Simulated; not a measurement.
# RbHg: the cost of one run

Program: an electronic-structure code. Level of theory: DFT PBE, scalar-relativistic, plane waves, PAW. These are calculated values, not measurements.

1 further run of the same task is left out (it didn't finish).

### Step 1. The structure to begin with

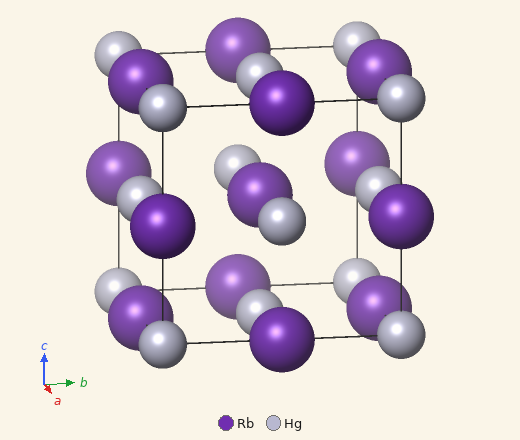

Start, viewed slightly off an axis; rubidium purple, mercury light grey. Atoms on the faces are drawn again on the opposite ones. The cell drawn here is the conventional one.

Structure file:

```cif
data_structure
_symmetry_space_group_name_H-M 'Fm-3m'
_symmetry_Int_Tables_number 225
_cell_length_a 7.4749
_cell_length_b 7.4749
_cell_length_c 7.4749
_cell_angle_alpha 90.000
_cell_angle_beta 90.000
_cell_angle_gamma 90.000
_cell_volume 417.65
loop_
_atom_site_label
_atom_site_type_symbol
_atom_site_symmetry_multiplicity
_atom_site_Wyckoff_symbol
_atom_site_fract_x
_atom_site_fract_y
_atom_site_fract_z
_atom_site_occupancy
Rb1 Rb 4 b 0.50000 0.00000 0.00000 1
Hg1 Hg 4 a 0.00000 0.00000 0.00000 1
```

The cell was relaxed beforehand at this level, from a database cell with other species swapped in; it is a trial structure. At a tolerance of 0.05 Å it has space group Fm-3m (No. 225); it has 52.21 Å³/atom, an uncorrected energy of -0.13 eV/atom over the elements.

### Step 2. Electronic structure at the relaxed geometry

input.yaml reads:

```yaml
crystal:
  lattice:
    - [0.0, 3.7374477823, 3.7374477823]
    - [3.7374477823, 0.0, 3.7374477823]
    - [3.7374477823, 3.7374477823, 0.0]
  atoms:
    - { symbol: Rb, position: [0.5, 0.5, 0.5] }
    - { symbol: Hg, position: [0.0, 0.0, 0.0] }
basis:
  ecutwfc: 420
kpoints:
  mp_grid: { grid: [14, 14, 14] }
  band_path:
    path:
      - [[0.0, 0.0, 0.0], [0.5, 0.0, 0.5], [0.625, 0.25, 0.625]]
      - [[0.375, 0.375, 0.75], [0.0, 0.0, 0.0], [0.5, 0.5, 0.5], [0.5, 0.25, 0.75], [0.5, 0.0, 0.5]]
    npoints: 14
hamiltonian:
  xc: pbe
scf:
  occupations: { method: gaussian, width: 0.1 }
  n_extra_bands: 6
output:
  forces: true
  stress: true
  eigenvalues: true
  populations: true
  dos: { projected: true, de: 0.02, nscf_kmesh: { grid: [17, 17, 17] } }
  bader: true
```

Launch:

```
> dft run input.yaml --threads 1 --pin off --max-ram 2560MiB --backend cpu --events-out ev --progress --plain --runs-dir out
```

Q: Estimate wall time and peak memory on 1 thread of Arm Neoverse N1, shared host.

About 60 s, with a peak of 0.51 GiB.
